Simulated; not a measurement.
# The vacancy V_Sr in SrO (Fm-3m) at charge 0

One charge state (0) of a vacancy in SrO (Fm-3m), run in a cell of 54 host atoms with 1 Sr taken out.

Method: plane-wave PAW DFT, r2SCAN; relaxation and single points of a defect supercell.

**1. Starting point**

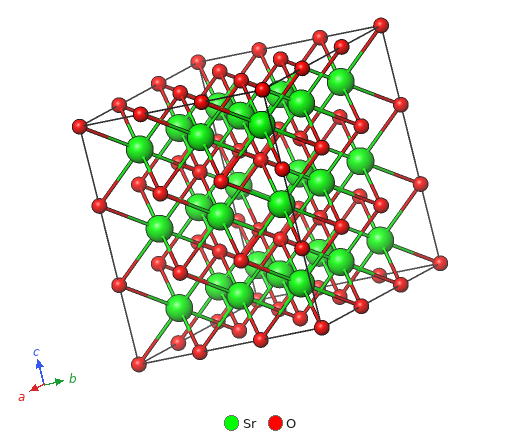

The starting structure, seen slightly off an axis (strontium green, oxygen red). Bonds to atoms that aren't drawn are left out. Some periodic images of atoms are drawn too.

The cell holds 53 atoms: 26 Sr and 27 O. Cell: a = 10.782 Å, b = 10.782 Å, c = 10.782 Å, α = 60.0°, β = 60.0°, γ = 60.0°. It derives from SrO (space group Fm-3m). Nearest the centre at fractional (0.500, 0.500, 0.500): O29 at 2.54 Å, O45 at 2.54 Å, O35 at 2.54 Å, O51 at 2.54 Å, O47 at 2.54 Å, O33 at 2.54 Å, Sr9 at 3.59 Å, Sr11 at 3.59 Å.

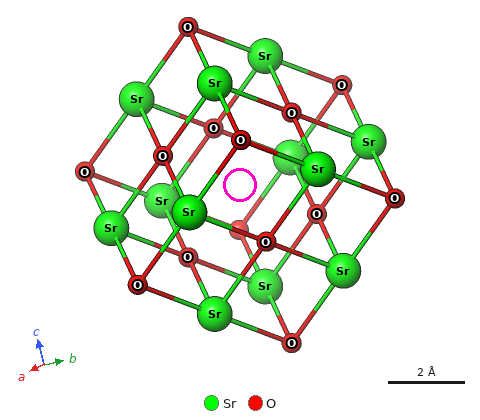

The atoms within 5 Å of the centre. A ring marks the centre wherever it is empty.

Coordinates:

```xyz
53
Lattice="0.0000 7.6243 7.6243 7.6243 0.0000 7.6243 7.6243 7.6243 0.0000" Properties=species:S:1:pos:R:3 pbc="T T T"
Sr    2.5414    2.5414    2.5414
O     0.0000    0.0000    0.0000
Sr    5.0829    5.0829    2.5414
O     2.5414    2.5414    0.0000
Sr    7.6243    7.6243    2.5414
O     5.0829    5.0829    0.0000
Sr    5.0829    2.5414    5.0829
O     2.5414    0.0000    2.5414
Sr    7.6243    5.0829    5.0829
O     5.0829    2.5414    2.5414
Sr   10.1657    7.6243    5.0829
O     7.6243    5.0829    2.5414
Sr    7.6243    2.5414    7.6243
O     5.0829    0.0000    5.0829
Sr   10.1657    5.0829    7.6243
O     7.6243    2.5414    5.0829
Sr   12.7072    7.6243    7.6243
O    10.1657    5.0829    5.0829
Sr    2.5414    5.0829    5.0829
O     0.0000    2.5414    2.5414
Sr    5.0829    7.6243    5.0829
O     2.5414    5.0829    2.5414
Sr    7.6243   10.1657    5.0829
O     5.0829    7.6243    2.5414
Sr    5.0829    5.0829    7.6243
O     2.5414    2.5414    5.0829
O     5.0829    5.0829    5.0829
Sr   10.1657   10.1657    7.6243
O     7.6243    7.6243    5.0829
Sr    7.6243    5.0829   10.1657
O     5.0829    2.5414    7.6243
Sr   10.1657    7.6243   10.1657
O     7.6243    5.0829    7.6243
Sr   12.7072   10.1657   10.1657
O    10.1657    7.6243    7.6243
Sr    2.5414    7.6243    7.6243
O     0.0000    5.0829    5.0829
Sr    5.0829   10.1657    7.6243
O     2.5414    7.6243    5.0829
Sr    7.6243   12.7072    7.6243
O     5.0829   10.1657    5.0829
Sr    5.0829    7.6243   10.1657
O     2.5414    5.0829    7.6243
Sr    7.6243   10.1657   10.1657
O     5.0829    7.6243    7.6243
Sr   10.1657   12.7072   10.1657
O     7.6243   10.1657    7.6243
Sr    7.6243    7.6243   12.7072
O     5.0829    5.0829   10.1657
Sr   10.1657   10.1657   12.7072
O     7.6243    7.6243   10.1657
Sr   12.7072   12.7072   12.7072
O    10.1657   10.1657   10.1657
```

Known beforehand: the electronic dielectric constant, 3.86, and the static one, 21.43, computed on the host (DFPT, PBEsol, on the r2SCAN cell), and a cell off the functional's own equilibrium shifts the ionic part.

The relaxed host is scaled by −1.5 % along all axes; the dielectric constants are those of the unstrained host.

The cell's shortest repeat is 10.8 Å.

**2. Relaxation, r2SCAN**

Random displacements of about 0.05 Å break the site symmetry at the start, so that the relaxation can reach a distorted minimum if there is one. Forces are taken at one point at (¼, ¼, ¼).

A first try with fixed occupations did not converge (60 cycles in all, 34 s). This run has a Fermi–Dirac width of 0.01 eV.

Input file q0.relax_smeared/input.yaml:

```yaml
crystal:
  lattice:
    - [0.0, 2.54143393, 2.54143393]
    - [2.54143393, 0.0, 2.54143393]
    - [2.54143393, 2.54143393, 0.0]
  atoms:
    - { symbol: Sr, position: [0.5, 0.5, 0.5] }
    - { symbol: O, position: [0.0, 0.0, 0.0] }
  supercell: [3, 3, 3]
  defects: [{ vacancy: 26 }]
basis:
  ecutwfc: 500
  xc_grid: 2
hamiltonian:
  xc: r2scan
  pseudopotentials: { kind: paw, paw: { folder: soft_1 } }
kpoints:
  mp_grid: { grid: [1, 1, 1], shift: [0.25, 0.25, 0.25] }
scf:
  occupations: { method: fermi_dirac, width: 0.01 }
  max_iter: 60
output:
  forces: true
  charged_corrections: { epsilon: 3.86, static_epsilon: 21.43 }
relax:
  f_tol: 0.02
  max_steps: 80
  random_displacement: { amplitude: 0.05, seed: 4048 }
checkpoint:
  write: "../q0.relax_smeared.run"
  compress: false
  write_wavefunctions: true
  write_every: 100000
```

The run is started by

```
dft run input.yaml --threads 8 --pin off --max-ram 15073MiB --backend cpu --events-out ev --progress --plain --runs-dir out
```

Numbers of over 12 decimals in the logs are rounded to 6 here.

Output:

```text
[... repeated set-up lines and file paths are left out, and long positions are rounded to six places ...]
Engine: dft, aarch64-unknown-linux-gnu
Pseudopotentials: kind: paw
Pseudopotential: Sr, paw, valence charge 10, recommended cutoff 500 eV (meta_gga), soft_1/Sr.paw
Pseudopotential: O, paw, valence charge 6, recommended cutoff 500 eV (meta_gga), soft_1/O.paw
Functional definition: r2SCAN
  parameter k0 = 0.174
  parameter k1 = 0.065
  parameter a1 = 4.9479
  exchange = r2scan_x(k0 = k0, k1 = k1, a1 = a1)
  correlation = r2scan_c
Crystal: 53 atoms, lattice volume = 886.401 Å³
Basis set: ecut = 500 eV, 22419 PW (Γ), exchange–correlation on 160×160×160 points (8 copies of the dense FFT grid, shifted against one another)
Bands: 264, of which v1, the nominal top of the filled ones, is band 211 counted from 1 (210 counted from 0)
Symmetry: 1 space group operations
k-points: 1
Non-local potential: Sr, projectors of the file, l = 0: 3, l = 1: 2, l = 2: 2
Non-local potential: O, projectors of the file, l = 0: 2, l = 1: 2, l = 2: 1
PAW form: soft (Blöchl's): semilocal exchange-correlation on the pseudo side does not see the compensation charge
PAW frozen core: Sr, regenerated for the run's functional (the file was generated under x = pbe(κ = 0.804, μ = 0.219515), c = pbe(β = 0.066725))
PAW frozen core: O, regenerated for the run's functional (the file was generated under x = pbe(κ = 0.804, μ = 0.219515), c = pbe(β = 0.066725))
PAW one-centre angular grid: Sr, 302 points (default); XC on 160 Gauss nodes
PAW one-centre angular grid: O, 302 points (default); XC on 160 Gauss nodes
Initial density: superposition of atomic densities (chi_scale 0.1, normalization cell, long waves kept (reshape's long-wave potential 0.26 eV rms))
Initial wavefunctions: pseudopotential atomic-orbital guess
Functional: x = r2scan, c = r2scan; τ floored in thin density (d = 2e-4 eV/Å³)
SCF iter   1: F=—  HF=-107868.397121 eV  |F-HF|=—  |Δ(HF+E_count)|=         —  Δρ=7.98e-2  dr2=5.79e1  dr2_τ=2.41e0  ethr=3.10e-3  ⟨swp⟩=10.0  Hψ=1453  notcnv=0  defer=37
preconditioner: auto → Resta (q_TF=auto, 2.411 Å⁻¹)  ε∞=3.4  [insulator: Δε(μ)=0.074 eV  Ē_g=15.458 eV  σ=0.010 eV  W_gap=0.95  n_scr=180 (ndim 8)  ℏωp=24.0 eV  f_vac=0.002  D(μ)=9.25/eV (n_scr^D=50)  ε∞_Penn≈3.4]
SCF iter   2: F=—  HF=-107867.263759 eV  |F-HF|=—  |Δ(HF+E_count)|=    1.13e0  Δρ=4.84e-2  dr2=2.45e1  dr2_τ=2.53e0  ethr=3.10e-3  ⟨swp⟩=3.0  Hψ=585  notcnv=0  defer=45
SCF iter   3: F=—  HF=-107865.530226 eV  |F-HF|=—  |Δ(HF+E_count)|=    1.73e0  Δρ=3.75e-2  dr2=1.67e1  dr2_τ=8.89e-1  ethr=3.10e-3  ⟨swp⟩=3.0  Hψ=477  notcnv=0  defer=46
SCF iter   4: F=—  HF=-107866.701896 eV  |F-HF|=—  |Δ(HF+E_count)|=    1.17e0  Δρ=4.35e-2  dr2=2.21e1  dr2_τ=1.35e0  ethr=3.10e-3  ⟨swp⟩=3.0  Hψ=583  notcnv=0  defer=46
SCF iter   5: F=—  HF=-107866.183316 eV  |F-HF|=—  |Δ(HF+E_count)|=   5.19e-1  Δρ=3.23e-2  dr2=1.33e1  dr2_τ=6.42e-1  ethr=3.10e-3  ⟨swp⟩=2.0  Hψ=496  notcnv=0  defer=46
SCF iter   6: F=—  HF=-107866.237279 eV  |F-HF|=—  |Δ(HF+E_count)|=   5.40e-2  Δρ=3.19e-2  dr2=1.29e1  dr2_τ=6.31e-1  ethr=3.10e-3  ⟨swp⟩=2.0  Hψ=339  notcnv=0  defer=46
SCF iter   7: F=—  HF=-107865.501061 eV  |F-HF|=—  |Δ(HF+E_count)|=   7.36e-1  Δρ=2.87e-2  dr2=1.05e1  dr2_τ=4.54e-1  ethr=3.06e-3  ⟨swp⟩=1.0  Hψ=218  notcnv=0  defer=46
SCF iter   8: F=—  HF=-107865.392265 eV  |F-HF|=—  |Δ(HF+E_count)|=   1.09e-1  Δρ=2.37e-2  dr2=6.89e0  dr2_τ=2.49e-1  ethr=2.49e-3  ⟨swp⟩=1.0  Hψ=304  notcnv=0  defer=46
SCF iter   9: F=—  HF=-107865.195916 eV  |F-HF|=—  |Δ(HF+E_count)|=   1.96e-1  Δρ=2.11e-2  dr2=5.93e0  dr2_τ=1.89e-1  ethr=1.63e-3  ⟨swp⟩=1.0  Hψ=218  notcnv=0  defer=46
SCF iter  10: F=—  HF=-107865.265323 eV  |F-HF|=—  |Δ(HF+E_count)|=   6.94e-2  Δρ=2.07e-2  dr2=5.50e0  dr2_τ=2.04e-1  ethr=1.41e-3  ⟨swp⟩=1.0  Hψ=218  notcnv=0  defer=46
SCF iter  11: F=—  HF=-107865.178747 eV  |F-HF|=—  |Δ(HF+E_count)|=   8.66e-2  Δρ=1.56e-2  dr2=3.44e0  dr2_τ=1.09e-1  ethr=1.30e-3  ⟨swp⟩=1.0  Hψ=218  notcnv=0  defer=46
SCF iter  12: F=—  HF=-107865.284162 eV  |F-HF|=—  |Δ(HF+E_count)|=   1.05e-1  Δρ=2.44e-2  dr2=8.14e0  dr2_τ=2.59e-1  ethr=8.15e-4  ⟨swp⟩=1.0  Hψ=304  notcnv=0  defer=46  recentre
SCF iter  13: F=—  HF=-107865.264065 eV  |F-HF|=—  |Δ(HF+E_count)|=   2.01e-2  Δρ=2.12e-2  dr2=5.86e0  dr2_τ=2.00e-1  ethr=8.15e-4  ⟨swp⟩=2.0  Hψ=258  notcnv=0  defer=46
SCF iter  14: F=—  HF=-107865.205054 eV  |F-HF|=—  |Δ(HF+E_count)|=   5.90e-2  Δρ=1.86e-2  dr2=4.39e0  dr2_τ=1.56e-1  ethr=8.15e-4  ⟨swp⟩=1.0  Hψ=218  notcnv=0  defer=46
SCF iter  15: F=—  HF=-107865.097746 eV  |F-HF|=—  |Δ(HF+E_count)|=   1.07e-1  Δρ=1.15e-2  dr2=1.80e0  dr2_τ=5.81e-2  ethr=8.15e-4  ⟨swp⟩=1.0  Hψ=218  notcnv=0  defer=46
SCF iter  16: F=—  HF=-107865.113725 eV  |F-HF|=—  |Δ(HF+E_count)|=   1.60e-2  Δρ=1.37e-2  dr2=2.31e0  dr2_τ=8.09e-2  ethr=4.27e-4  ⟨swp⟩=1.0  Hψ=218  notcnv=0  defer=46
SCF iter  17: F=—  HF=-107865.063423 eV  |F-HF|=—  |Δ(HF+E_count)|=   5.03e-2  Δρ=9.34e-3  dr2=1.09e0  dr2_τ=1.43e-2  ethr=4.27e-4  ⟨swp⟩=1.0  Hψ=218  notcnv=0  defer=46
SCF iter  18: F=—  HF=-107865.043168 eV  |F-HF|=—  |Δ(HF+E_count)|=   2.03e-2  Δρ=4.92e-3  dr2=3.00e-1  dr2_τ=1.24e-2  ethr=2.59e-4  ⟨swp⟩=1.0  Hψ=304  notcnv=0  defer=46
SCF iter  19: F=—  HF=-107865.036106 eV  |F-HF|=—  |Δ(HF+E_count)|=   7.06e-3  Δρ=3.23e-3  dr2=1.13e-1  dr2_τ=4.07e-3  ethr=7.10e-5  ⟨swp⟩=1.0  Hψ=218  notcnv=0  defer=46
SCF iter  20: F=—  HF=-107865.034736 eV  |F-HF|=—  |Δ(HF+E_count)|=   1.37e-3  Δρ=2.37e-3  dr2=6.68e-2  dr2_τ=2.86e-3  ethr=2.68e-5  ⟨swp⟩=1.0  Hψ=218  notcnv=0  defer=46
SCF iter  21: F=—  HF=-107865.035368 eV  |F-HF|=—  |Δ(HF+E_count)|=   6.32e-4  Δρ=2.60e-3  dr2=8.54e-2  dr2_τ=1.58e-3  ethr=1.58e-5  ⟨swp⟩=1.0  Hψ=218  notcnv=0  defer=46
SCF iter  22: F=—  HF=-107865.033369 eV  |F-HF|=—  |Δ(HF+E_count)|=   2.00e-3  Δρ=5.48e-4  dr2=3.51e-3  dr2_τ=2.28e-4  ethr=1.58e-5  ⟨swp⟩=1.0  Hψ=218  notcnv=0  defer=46
SCF iter  23: F=—  HF=-107865.035180 eV  |F-HF|=—  |Δ(HF+E_count)|=   1.81e-3  Δρ=9.55e-4  dr2=1.12e-2  dr2_τ=4.15e-4  ethr=8.31e-7  ⟨swp⟩=2.0  Hψ=219  notcnv=0  defer=46
SCF iter  24: F=—  HF=-107865.035016 eV  |F-HF|=—  |Δ(HF+E_count)|=   1.64e-4  Δρ=4.67e-4  dr2=2.55e-3  dr2_τ=1.06e-4  ethr=8.31e-7  ⟨swp⟩=1.0  Hψ=218  notcnv=0  defer=46
SCF iter  25: F=—  HF=-107865.035028 eV  |F-HF|=—  |Δ(HF+E_count)|=   1.14e-5  Δρ=4.03e-4  dr2=2.19e-3  dr2_τ=1.06e-4  ethr=6.04e-7  ⟨swp⟩=1.0  Hψ=218  notcnv=0  defer=46
SCF iter  26: F=—  HF=-107865.035000 eV  |F-HF|=—  |Δ(HF+E_count)|=   2.80e-5  Δρ=2.87e-4  dr2=1.03e-3  dr2_τ=2.28e-5  ethr=5.20e-7  ⟨swp⟩=1.0  Hψ=218  notcnv=0  defer=46
[...]
SCF 1 converged in 29 iterations: F = -107865.034984 eV  dr2 = 8.24e-6
  greatest PAW one-centre occupation: 0.989 electrons in one spin orbital (limit 2), on the Sr atom at site 47 (counted from 0), in its partial waves of l = 0
relax step   1: F+E_penalty+E_count = -107865.03498428 eV  Δ(F+E_penalty+E_count) = +0.000e0 eV  max|allowed force component| = 1.421e0 eV/Å  Δτ_max = 0.0000 Å  (29 SCF iters, dr2 threshold 1.00e-5 eV, accepted)
[... the SCF cycles and remarks between the steps are left out from here to the last step ...]
relax step   2: F+E_penalty+E_count = -107866.40125312 eV  Δ(F+E_penalty+E_count) = -1.366e0 eV  max|allowed force component| = 4.276e-1 eV/Å  Δτ_max = 0.1949 Å  (18 SCF iters, dr2 threshold 1.00e-4 eV, accepted)
relax step   3: F+E_penalty+E_count = -107866.54992019 eV  Δ(F+E_penalty+E_count) = -1.487e-1 eV  max|allowed force component| = 4.526e-2 eV/Å  Δτ_max = 0.0412 Å  (14 SCF iters, dr2 threshold 1.14e-5 eV, accepted)
SCF iter   1: F=—  HF=-107866.548673 eV  |F-HF|=—  |Δ(HF+E_count)|=         —  Δρ=7.35e-4  dr2=7.93e-3  dr2_τ=9.47e-3  ethr=2.21e-5  ⟨swp⟩=7.0  Hψ=612  notcnv=0  defer=45
SCF iter   2: F=—  HF=-107866.549800 eV  |F-HF|=—  |Δ(HF+E_count)|=   1.13e-3  Δρ=5.17e-4  dr2=4.31e-3  dr2_τ=5.64e-5  ethr=1.88e-6  ⟨swp⟩=3.0  Hψ=464  notcnv=0  defer=45
SCF iter   3: F=—  HF=-107866.549662 eV  |F-HF|=—  |Δ(HF+E_count)|=   1.38e-4  Δρ=3.96e-4  dr2=3.05e-3  dr2_τ=2.58e-5  ethr=1.02e-6  ⟨swp⟩=1.0  Hψ=219  notcnv=0  defer=45
SCF iter   4: F=—  HF=-107866.549504 eV  |F-HF|=—  |Δ(HF+E_count)|=   1.58e-4  Δρ=2.99e-4  dr2=1.70e-3  dr2_τ=1.06e-5  ethr=7.22e-7  ⟨swp⟩=1.0  Hψ=219  notcnv=0  defer=45
SCF iter   5: F=—  HF=-107866.549396 eV  |F-HF|=—  |Δ(HF+E_count)|=   1.08e-4  Δρ=2.32e-4  dr2=9.79e-4  dr2_τ=7.00e-6  ethr=4.02e-7  ⟨swp⟩=1.0  Hψ=219  notcnv=0  defer=45
SCF iter   6: F=—  HF=-107866.549292 eV  |F-HF|=—  |Δ(HF+E_count)|=   1.04e-4  Δρ=1.70e-4  dr2=4.32e-4  dr2_τ=4.09e-6  ethr=2.32e-7  ⟨swp⟩=1.0  Hψ=219  notcnv=0  defer=45
SCF iter   7: F=—  HF=-107866.549300 eV  |F-HF|=—  |Δ(HF+E_count)|=   8.20e-6  Δρ=6.95e-5  dr2=6.43e-5  dr2_τ=9.79e-7  ethr=1.02e-7  ⟨swp⟩=2.0  Hψ=296  notcnv=0  defer=45
SCF iter   8: F=—  HF=-107866.550912 eV  |F-HF|=—  |Δ(HF+E_count)|=   1.61e-3  Δρ=4.45e-5  dr2=3.40e-5  dr2_τ=2.54e-7  ethr=1.52e-8  ⟨swp⟩=2.0  Hψ=221  notcnv=0  defer=45
SCF iter   9: F=—  HF=-107866.550910 eV  |F-HF|=—  |Δ(HF+E_count)|=   1.85e-6  Δρ=2.82e-5  dr2=1.45e-5  dr2_τ=1.01e-7  ethr=8.06e-9  ⟨swp⟩=1.0  Hψ=219  notcnv=0  defer=45
SCF iter  10: F=—  HF=-107866.550909 eV  |F-HF|=—  |Δ(HF+E_count)|=   1.20e-6  Δρ=1.17e-5  dr2=2.64e-6  dr2_τ=2.80e-8  ethr=3.43e-9  ⟨swp⟩=2.0  Hψ=296  notcnv=0  defer=45
SCF iter  11: F=—  HF=-107866.550909 eV  |F-HF|=—  |Δ(HF+E_count)|=   1.62e-7  Δρ=6.08e-6  dr2=6.17e-7  dr2_τ=7.93e-9  ethr=6.25e-10  ⟨swp⟩=1.0  Hψ=219  notcnv=0  defer=45
SCF iter  12: F=—  HF=-107866.550909 eV  |F-HF|=—  |Δ(HF+E_count)|=   2.84e-8  Δρ=3.81e-6  dr2=2.62e-7  dr2_τ=2.98e-9  ethr=1.46e-10  ⟨swp⟩=2.0  Hψ=405  notcnv=0  defer=45
SCF iter  13: F=-107866.550908 eV  HF=-107866.550909 eV  |F-HF|=7.00e-8  |Δ(HF+E_count)|=   2.38e-8  Δρ=2.10e-6  dr2=7.83e-8  dr2_τ=1.04e-9  ethr=2.37e-11  ⟨swp⟩=3.0  Hψ=856  notcnv=0
SCF 4 converged in 13 iterations: F = -107866.550908 eV  dr2 = 7.83e-8
relax step   4: F+E_penalty+E_count = -107866.55090844 eV  Δ(F+E_penalty+E_count) = -9.883e-4 eV  max|allowed force component| = 3.662e-3 eV/Å  Δτ_max = 0.0041 Å  (13 SCF iters, accepted)
NSCF: frozen V_eff on 1 k-points
the band table was solved once a step of the walk had ended and its energy, with any forces and stress, was formed, with the checks that follow a solve (1284 applications of the Hamiltonian). They found nothing against the state; [...]
iter 1 solved again at ethr=1.86e-11 eV; its pass at ethr=3.10e-3 eV (dr2=7.86e-8 eV) is discarded
SCF iter   1: F=—  HF=-107866.550909 eV  |F-HF|=—  |Δ(HF+E_count)|=         —  Δρ=2.10e-6  dr2=7.83e-8  dr2_τ=1.04e-9  ethr=1.86e-11  ⟨swp⟩=1.0  Hψ=734  notcnv=0
SCF iter   2: F=-107866.550908 eV  HF=-107866.550909 eV  |F-HF|=4.88e-8  |Δ(HF+E_count)|=   2.69e-9  Δρ=1.66e-6  dr2=5.28e-8  dr2_τ=5.27e-10  ethr=1.86e-11  ⟨swp⟩=3.0  Hψ=664  notcnv=0
SCF 5 converged in 2 iterations: F = -107866.550908 eV  dr2 = 5.28e-8
NSCF: frozen V_eff on 1 k-points
the band table was solved once a step of the walk had ended and its energy, with any forces and stress, was formed, with the checks that follow a solve (941 applications of the Hamiltonian). They found nothing against the state; [...]
SCF converged after 2 iterations
Free energy (F): -107866.550908 eV
Harris-Foulkes:  -107866.550909 eV  (|F-HF|=4.88e-8)
Internal energy: -107866.522721 eV  (E = F + TS)
E sigma→0 (E₀):  -107866.536815 eV
Entropy (-TS):   -0.028188 eV (-0.532 meV/atom)
Fermi energy:    7.453512 eV
--- Per-component energies (eV) ---
  E_band       = -1799.092069
  E_kinetic    = 10753.227182
  E_local      = -23900.782630  (includes V_loc(G=0)·N_el)
  E_nonlocal   = 7450.922679
  E_hartree    = 6551.453585
  E_xc         = -6270.400400
  E_vxc        = -7286.500418  (∫ρ·V_xc dr)
  E_paw        = -74950.769388  (= ΣΔE_a)
  E_vpaw       = -2336.717739  (= ΣTr[D̂ρ^β])
  E_aug_tail   = 0.007191  (compensation charges beyond the density's cutoff)
  E_vtau       = 417.844644  (kinetic-family band-sum trace: ∫τ·v_τ [+ j·A + Jᵃ·Aᵃ] dr)
  E_ewald      = -27495.521588
  E_core_change = -4.659352  (= ΣΔE_core)
  E_smearing   = -0.028188  (= −TS)
  E_closure    = -0.000000  (closes the sum)
  Σ components = -107866.550908   (vs F -107866.550908, Δ=0.00e0)
--- Forces (eV/Å), atoms counted from 1 ---
  atom   1  Sr    -0.00085957     0.00052949     0.00051832
  atom   2  O     -0.00003090    -0.00006992    -0.00011627
  [... 6 atoms left out ...]
  atom   9  Sr    -0.00063423     0.00181694     0.00082006
  [... 1 atom left out ...]
  atom  11  Sr    -0.00138446    -0.00024790     0.00056097
  [... 17 atoms left out ...]
  atom  29  O      0.00054000    -0.00007206    -0.00014620
  atom  30  Sr     0.00123591     0.00009252    -0.00014478
  [... 1 atom left out ...]
  atom  32  Sr    -0.00009957     0.00066216     0.00053152
  atom  33  O     -0.00072709     0.00037245    -0.00044106
  [... 1 atom left out ...]
  atom  35  O     -0.00023324    -0.00030498    -0.00077900
  [... 9 atoms left out ...]
  atom  45  O     -0.00015571    -0.00010377     0.00018714
  [... 1 atom left out ...]
  atom  47  O     -0.00109548     0.00030779    -0.00085148
  [... 3 atoms left out ...]
  atom  51  O     -0.00062936    -0.00059540    -0.00022468
  [... 2 atoms left out ...]
  max |Σ_I F_I| component: 4.00e-3 eV/Å
--- Band table (eV) ---
  k-point 0: bands = ["-25.6277", "-25.5686", "-25.5356", "-25.5318", [... 256 left out ...] "15.8731", "15.9308", "15.9527", "15.9529"]
--- Relaxed structure (4 steps of the walk, 4 accepted, 0 SCFs on fresh bases) ---
  F+E_penalty+E_count = -107866.55090844 eV   max|allowed force component| = 3.662e-3 eV/Å
  atoms:
    - { symbol: Sr, position: [0.166968, 0.166831, 0.166546] }
    - { symbol: O, position: [0.000289, 0.000123, -0.000168] }
    [... 6 atoms left out ...]
    - { symbol: Sr, position: [0.173132, 0.500170, 0.499867] }
    [... 1 atom left out ...]
    - { symbol: Sr, position: [0.173084, 0.500131, 0.827025] }
    [... 17 atoms left out ...]
    - { symbol: O, position: [0.320851, 0.320698, 0.679315] }
    - { symbol: Sr, position: [0.500289, 0.827293, 0.172651] }
    [... 1 atom left out ...]
    - { symbol: Sr, position: [0.500236, 0.827237, 0.499795] }
    - { symbol: O, position: [0.320843, 0.679626, 0.320400] }
    [... 1 atom left out ...]
    - { symbol: O, position: [0.320794, 0.679561, 0.679270] }
    [... 9 atoms left out ...]
    - { symbol: O, position: [0.679776, 0.320685, 0.320403] }
    [... 1 atom left out ...]
    - { symbol: O, position: [0.679714, 0.320657, 0.679267] }
    [... 3 atoms left out ...]
    - { symbol: O, position: [0.679721, 0.679564, 0.320348] }
    [... 2 atoms left out ...]
```

Wall time 70 s (8 threads of Arm Neoverse V2, shared host); peak memory 2.2 GiB.

[end of part 1 of 2]

[Logs are printed without paths, hosts, clocks, repeated set-up lines and the standing remarks that a program may print on its own settings, such as how far it seeks lower states.]

[Hosts, paths, dates, database ids (printed as entryN), source tags and the programs' standing remarks are cut or masked in the printed files.]

[A defect's name tells the site on which it was built; relaxed atoms can leave that site.]

[For some hosts the program warned that the k-mesh of the response run may be too coarse for force constants and the static dielectric constant; such warnings are not shown here.]
